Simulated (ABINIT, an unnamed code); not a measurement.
## LiBr (Fm-3m): G0W0 on several meshes in ABINIT

Aim: the GW shift of LiBr (Fm-3m) against the k mesh.

Calculated with ABINIT 10.8.3; PBE and many-body steps on it, plane waves.

### 1. The structure

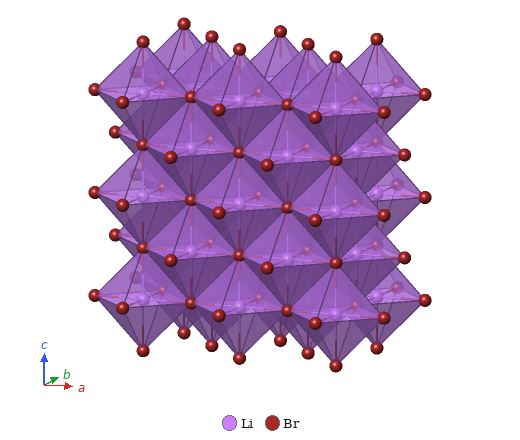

Start, viewed slightly off an axis; lithium purple, bromine red. 2×1×2 cells are drawn. This picture shows the conventional cell, with its axes. Some periodic images of atoms are drawn too.

The cell and positions come from the Crystallography Open Database and are kept as given unless a step says otherwise.

### 2. Empty states on the mesh, 6×6×6 mesh, 769 bands

This step: ABINIT 10.8.3; DFT, PBE, plane waves, norm-conserving pseudopotentials.

The sums over transitions need many empty states on a uniform mesh; this step solves for them.

Input file run.abi:

```
acell 3*1.0 Angstrom
rprim 
  0.000000000000 2.750650000000 2.750650000000
  2.750650000000 0.000000000000 2.750650000000
  2.750650000000 2.750650000000 0.000000000000
ntypat 2
znucl 3 35
natom 2
typat 1 2
xred 
  0.000000000000 0.000000000000 0.000000000000
  0.500000000000 0.500000000000 0.500000000000
pp_dirpath "pseudos"
pseudos "Li.upf, Br.upf"
ecut 33
ngkpt 6 6 6
nshiftk 1
shiftk 0 0 0
kptopt 1
chksymbreak 0
irdden 1
istwfk *1
nband 769
prtvol 0
optdriver 6
gwr_task "HDIAGO"
paral_kgb 0
occopt 1
indata_prefix "in"
outdata_prefix "out"
tmpdata_prefix "tmp"
```

Command:

```
$ OMP_NUM_THREADS=1 mpirun -n 8 abinit run.abi > log
```

Log:

```text
.Version 10.8.3 of ABINIT. v10.8.2 released Aug 2026.

 Symmetries : space group Fm -3 m (#225); Bravais cF (face-center cubic)
[... echo of the input left out ...]
== DATASET  1 ==================================================================
-   mpi_nproc: 8, omp_nthreads: 1 (-1 if OMP is not activated)

--- !DatasetInfo
iteration_state: {dtset: 1, }
dimensions: {natom: 2, nkpt: 16, mband: 769, nsppol: 1, nspinor: 1, nspden: 1, mpw: 2637, }
cutoff_energies: {ecut:  33.0, pawecutdg:  -1.0, }
[...]
Direct band gap semiconductor
 Fundamental gap:     4.938 (eV)
   VBM:     0.621 (eV) at k: [ 0.0000E+00,  0.0000E+00,  0.0000E+00]
   CBM:     5.559 (eV) at k: [ 0.0000E+00,  0.0000E+00,  0.0000E+00]
 Direct gap:         4.938 (eV) at k: [ 0.0000E+00,  0.0000E+00,  0.0000E+00]

== END DATASET(S) ==============================================================
================================================================================

 -outvars: echo values of variables after computation  --------
           etotal      0.0000000000E+00
            nband         769
             nkpt          16
          spgroup         225
 [... the other variables as echoed above ...]

 Calculation completed.
```

The job ended after 88 s (8 MPI ranks of Arm Neoverse N1, shared host; peak memory 3.5 GiB).

This step gave:

* gap: 4.938 eV
* k of the valence top: 0, 0, 0
* k of the conduction bottom: 0, 0, 0
* least direct gap: 4.938 eV
* k points computed: 16
* lowest point of the top converged band, above the valence top: 389.3689 eV

On this mesh the gap is 4.938 eV.

The density comes from a self-consistent run that is not shown.

### 3. Screening, 6×6×6 mesh, 313 bands, screening to 283 eV

The RPA dielectric matrix is built and inverted for each q.

This step: RPA screening on PBE, plane waves, norm-conserving pseudopotentials.

run.abi: that of step 2 with these lines changed.

```diff
@@ -20,10 +20,11 @@
 chksymbreak 0
-irdden 1
 istwfk *1
-nband 769
-prtvol 0
-optdriver 6
-gwr_task "HDIAGO"
-paral_kgb 0
 occopt 1
+irdwfk 1
+optdriver 3
+nband 313
+ecuteps 10.4
+inclvkb 2
+awtr 1
+symchi 1
 indata_prefix "in"
```

Log:

```text
.Version 10.8.3 of ABINIT. v10.8.2 released Aug 2026.

 Symmetries : space group Fm -3 m (#225); Bravais cF (face-center cubic)
[... echo of the input left out ...]
== DATASET  1 ==================================================================
-   mpi_nproc: 8, omp_nthreads: 1 (-1 if OMP is not activated)

--- !DatasetInfo
iteration_state: {dtset: 1, }
dimensions: {natom: 2, nkpt: 16, mband: 313, nsppol: 1, nspinor: 1, nspden: 1, mpw: 2637, }
cutoff_energies: {ecut:  33.0, pawecutdg:  -1.0, }
electrons: {nelect:   1.00000000E+01, charge:   0.00000000E+00, occopt:   1.00000000E+00, tsmear:   1.00000000E-02, }

 SCREENING: Calculation of the susceptibility and dielectric matrices

 Based on a program developped by R.W. Godby, V. Olevano, G. Onida, and L. Reining.
 Incorporated in ABINIT by V. Olevano, G.-M. Rignanese, and M. Torrent.
.Using double precision arithmetic ; gwpc =  8

[... cell and pseudopotentials left out ...]
--------------------------------------------------------------------------------

 ==== K-mesh for the wavefunctions ====
 Number of points in the irreducible wedge :    16
[... list of points left out ...]
 Together with 48 symmetry operations and time-reversal symmetry
 yields   216 points in the full Brillouin Zone.

 ==== Q-mesh for the screening function ====
 Number of points in the irreducible wedge :    16
[... list of points left out ...]
 Together with 48 symmetry operations and time-reversal symmetry
 yields   216 points in the full Brillouin Zone.

 setmesh: FFT mesh size selected  =    30x   30x   30
          total number of points  =        27000

 vcoul_init : cutoff-mode = AUXILIARY_FUNCTION
 q-points for optical limit:   1
     1)      0.000010    0.000020    0.000030

- screening: taking advantage of time-reversal symmetry
- Maximum band index for partially occupied states nbvw = 5
- Remaining bands to be divided among processors   nbcw = 308
- Number of bands treated by each node ~38

 Number of electrons calculated from density =   10.0000; Expected =   10.0000
 average of density, n =  0.035601
 r_s =    1.8857
 omega_plasma =   18.2008 [eV]

 calculating chi0 at frequencies [eV] :
  1    0.000000E+00    0.000000E+00
  2    0.000000E+00    1.820075E+01

--------------------------------------------------------------------------------
  q-point number  1        q = ( 0.000000, 0.000000, 0.000000) [r.l.u.]
--------------------------------------------------------------------------------
[... chi0 elements left out ...]
 For q-point:  0.000010 0.000020 0.000030
  dielectric constant =   3.1699
  dielectric constant without local fields =   3.7701

  Average fulfillment of the sum rule on Im[epsilon] for q-point    1 :     98.46  [%]
[... wings left out ...]
  q-point number  2        q = ( 0.166667, 0.000000, 0.000000) [r.l.u.]
--------------------------------------------------------------------------------
[... chi0 elements left out ...]
  Average fulfillment of the sum rule on Im[epsilon] for q-point    2 :    102.66  [%]

 [... 14 further q-points ...]
```

Wall time 14 min (8 MPI ranks); peak memory 3.9 GiB; 1.9 h of CPU time.

This step gave:

```yaml
eps_infinity_with_local_fields_on_this_mesh_along_the_program_s_q_direction: 3.170
the_same_without_local_fields: 3.770
plasma_frequency: 18.20 eV
plane_waves_in_the_screening_matrix: 459
```

Local fields lower ε∞ by 16 %.

### 4. 6×6×6

The self-energy is evaluated for the states that the input lists, and the levels follow from it, in one-shot runs by the linearised quasiparticle equation.

This step: G0W0 on PBE, plane waves, norm-conserving pseudopotentials.

run.abi: that of step 3 with these lines changed.

```diff
@@ -23,8 +23,15 @@
 irdwfk 1
-optdriver 3
+optdriver 4
 nband 313
+gwcalctyp 0
+ecutsigx 33
+symsigma 1
+nkptgw 1
+kptgw 
+  0.0000000000 0.0000000000 0.0000000000
+bdgw 
+  3 9
 ecuteps 10.4
-inclvkb 2
-awtr 1
-symchi 1
+irdscr 1
+ppmodel 1
 indata_prefix "in"
```

Log:

```text
.Version 10.8.3 of ABINIT. v10.8.2 released Aug 2026.

 Symmetries : space group Fm -3 m (#225); Bravais cF (face-center cubic)
[... echo of the input left out ...]
== DATASET  1 ==================================================================
-   mpi_nproc: 8, omp_nthreads: 1 (-1 if OMP is not activated)

--- !DatasetInfo
iteration_state: {dtset: 1, }
dimensions: {natom: 2, nkpt: 16, mband: 313, nsppol: 1, nspinor: 1, nspden: 1, mpw: 2637, }
cutoff_energies: {ecut:  33.0, pawecutdg:  -1.0, }
electrons: {nelect:   1.00000000E+01, charge:   0.00000000E+00, occopt:   1.00000000E+00, tsmear:   1.00000000E-02, }

 SIGMA: Calculation of the GW corrections

 Based on a program developped by R.W. Godby, V. Olevano, G. Onida, and L. Reining.
 Incorporated in ABINIT by V. Olevano, G.-M. Rignanese, and M. Torrent.
.Using double precision arithmetic ; gwpc =  8

[... cell and pseudopotentials left out ...]
--------------------------------------------------------------------------------

 ==== K-mesh for the wavefunctions ====
 Number of points in the irreducible wedge :    16
[... list of points left out ...]
 Together with 48 symmetry operations and time-reversal symmetry
 yields   216 points in the full Brillouin Zone.

 ==== Q-mesh for screening function ====
 Number of points in the irreducible wedge :    16
[... list of points left out ...]
 Together with 48 symmetry operations and time-reversal symmetry
 yields   216 points in the full Brillouin Zone.

 vcoul_init : cutoff-mode = AUXILIARY_FUNCTION
 q-points for optical limit:   1
     1)      0.000010    0.000020    0.000030
 setmesh: FFT mesh size selected  =    40x   40x   40
          total number of points  =        64000

 Number of electrons calculated from density =   10.0000; Expected =   10.0000
 average of density, n =  0.035601
 r_s =    1.8857
 omega_plasma =   18.2008 [eV]

 === KS Band Gaps ===
  >>>> For spin  1
   Minimum direct gap =   4.9381 [eV], located at k-point      :   0.0000  0.0000  0.0000
   Fundamental gap    =   4.9381 [eV], Top of valence bands at :   0.0000  0.0000  0.0000
                                       Bottom of conduction at :   0.0000  0.0000  0.0000
 SIGMA fundamental parameters:
 PLASMON POLE MODEL  1
 number of plane-waves for SigmaX                 2637
 number of plane-waves for SigmaC and W            459
 number of plane-waves for wavefunctions          2637
 number of bands                                   313
 number of independent spin polarizations            1
 number of spinorial components                      1
 number of k-points in IBZ                          16
 number of q-points in IBZ                          16
 number of symmetry operations                      48
 number of k-points in BZ                          216
 number of q-points in BZ                          216
 number of frequencies for dSigma/dE                 9
 frequency step for dSigma/dE [eV]                0.25
 number of omega for Sigma on real axis              0
 max omega for Sigma on real axis  [eV]           0.00
 zcut for avoiding poles [eV]                     0.10

 EPSILON^-1 parameters (SCR file):
 dimension of the eps^-1 matrix on file            459
 dimension of the eps^-1 matrix used               459
 number of plane-waves for wavefunctions          2637
 number of bands                                   313
 number of q-points in IBZ                          16
 number of frequencies                               2
 number of real frequencies                          1
 number of imag frequencies                          1

 matrix elements of self-energy operator (all in [eV])

 Perturbative Calculation

--- !SelfEnergy_ee
iteration_state: {dtset: 1, }
kpoint     : [   0.000,    0.000,    0.000, ]
spin       : 1
KS_gap     :    4.938
QP_gap     :    7.153
Delta_QP_KS:    2.215
data: !SigmaeeData |
     Band     E0 <VxcDFT>   SigX SigC(E0)      Z dSigC/dE  Sig(E)    E-E0       E
        3   0.621 -13.197 -16.770   1.525   0.804  -0.243 -14.844  -1.648  -1.026
        4   0.621 -13.197 -16.770   1.525   0.804  -0.243 -14.844  -1.648  -1.026
        5   0.621 -13.197 -16.770   1.525   0.804  -0.243 -14.844  -1.648  -1.026
        6   5.559  -8.505  -4.368  -3.462   0.840  -0.190  -7.937   0.567   6.127
        7  11.140  -8.415  -3.746  -3.779   0.833  -0.201  -7.674   0.741  11.881
        8  11.140  -8.415  -3.746  -3.779   0.833  -0.201  -7.674   0.741  11.881
        9  11.140  -8.415  -3.746  -3.779   0.833  -0.201  -7.674   0.741  11.881

== END DATASET(S) ==============================================================
================================================================================

 -outvars: echo values of variables after computation  --------
           etotal      0.0000000000E+00
            nband         313
             nkpt          16
          spgroup         225
 [... the other variables as echoed above ...]

 Calculation completed.
```

The job ended after 80 s (8 MPI ranks; peak memory 4.7 GiB; 11 min of CPU time).

This step gave:

| Property | Result |
| --- | --- |
| G0W0 gap on the points computed | 7.153 eV |
| starting gap on the mesh | 4.938 eV |
| k of the valence top | 0, 0, 0 |
| k of the conduction bottom | 0, 0, 0 |
| Z at the valence top | 0.804 |
| Z at the conduction bottom | 0.84 |
| least direct G0W0 gap on the computed points | 7.153 eV |

The gap on the mesh goes from 4.94 eV to 7.15 eV, a correction of +2.21 eV.

### 5. Empty states on the mesh, 4×4×4 mesh, 321 bands

This step: DFT, PBE, plane waves, norm-conserving pseudopotentials.

run.abi: that of step 4 with these lines changed.

```diff
@@ -15,3 +15,3 @@
 ecut 33
-ngkpt 6 6 6
+ngkpt 4 4 4
 nshiftk 1
@@ -20,18 +20,10 @@
 chksymbreak 0
+irdden 1
 istwfk *1
+nband 321
+prtvol 0
+optdriver 6
+gwr_task "HDIAGO"
+paral_kgb 0
 occopt 1
-irdwfk 1
-optdriver 4
-nband 313
-gwcalctyp 0
-ecutsigx 33
-symsigma 1
-nkptgw 1
-kptgw 
-  0.0000000000 0.0000000000 0.0000000000
-bdgw 
-  3 9
-ecuteps 10.4
-irdscr 1
-ppmodel 1
 indata_prefix "in"
```

Log:

```text
[banner, memory and clock lines left out]
.Version 10.8.3 of ABINIT. v10.8.2 released Aug 2026.

 Symmetries : space group Fm -3 m (#225); Bravais cF (face-center cubic)
[... echo of the input left out ...]
== DATASET  1 ==================================================================
-   mpi_nproc: 8, omp_nthreads: 1 (-1 if OMP is not activated)

--- !DatasetInfo
iteration_state: {dtset: 1, }
dimensions: {natom: 2, nkpt: 8, mband: 321, nsppol: 1, nspinor: 1, nspden: 1, mpw: 2637, }
cutoff_energies: {ecut:  33.0, pawecutdg:  -1.0, }
[...]
Integrated=    1.0000E+01

 === KS gaps after direct diagonalization ===
 Direct band gap semiconductor
 Fundamental gap:     4.938 (eV)
   VBM:     0.621 (eV) at k: [ 0.0000E+00,  0.0000E+00,  0.0000E+00]
   CBM:     5.559 (eV) at k: [ 0.0000E+00,  0.0000E+00,  0.0000E+00]
 Direct gap:         4.938 (eV) at k: [ 0.0000E+00,  0.0000E+00,  0.0000E+00]

== END DATASET(S) ==============================================================

 -outvars: echo values of variables after computation  --------
           etotal      0.0000000000E+00
            nband         321
             nkpt           8
          spgroup         225
 [... the other variables as echoed above ...]

 Calculation completed.
```

It took 31 s on 8 MPI ranks; peak memory 3.3 GiB; 4.1 min of CPU time.

This step gave:

```yaml
gap: 4.938 eV
k_of_the_valence_top: 0, 0, 0
k_of_the_conduction_bottom: 0, 0, 0
least_direct_gap: 4.938 eV
k_points_computed: 8
lowest_point_of_the_top_converged_band_above_the_valence_top: 211.4910 eV
```

On this mesh the gap is 4.938 eV.

(Continued in part 2 of 2.)

[Paths, hosts, dates, memory and timing lines, banners, echoed tables and standing remarks are left out of the program output.]

[Logs are printed without paths, hosts, clocks, repeated set-up lines and the standing remarks that a program may print on its own settings, such as how far it seeks lower states.]

[Runs of the session that timed out or met a known fault of the program may be left out.]

[Hosts, paths, dates, database ids (printed as entryN), source tags and the programs' standing remarks are cut or masked in the printed files.]

[G0W0 gaps are taken among the corrected bands and points alone; a level outside them can change the order at an edge.]

[Where the unnamed code stands beside ABINIT at settings called matched, ABINIT's density can come from a denser mesh and the files from another edition; pairs whose starting gaps differed by over 0.03 eV were left out, so agreement reads better than it is.]
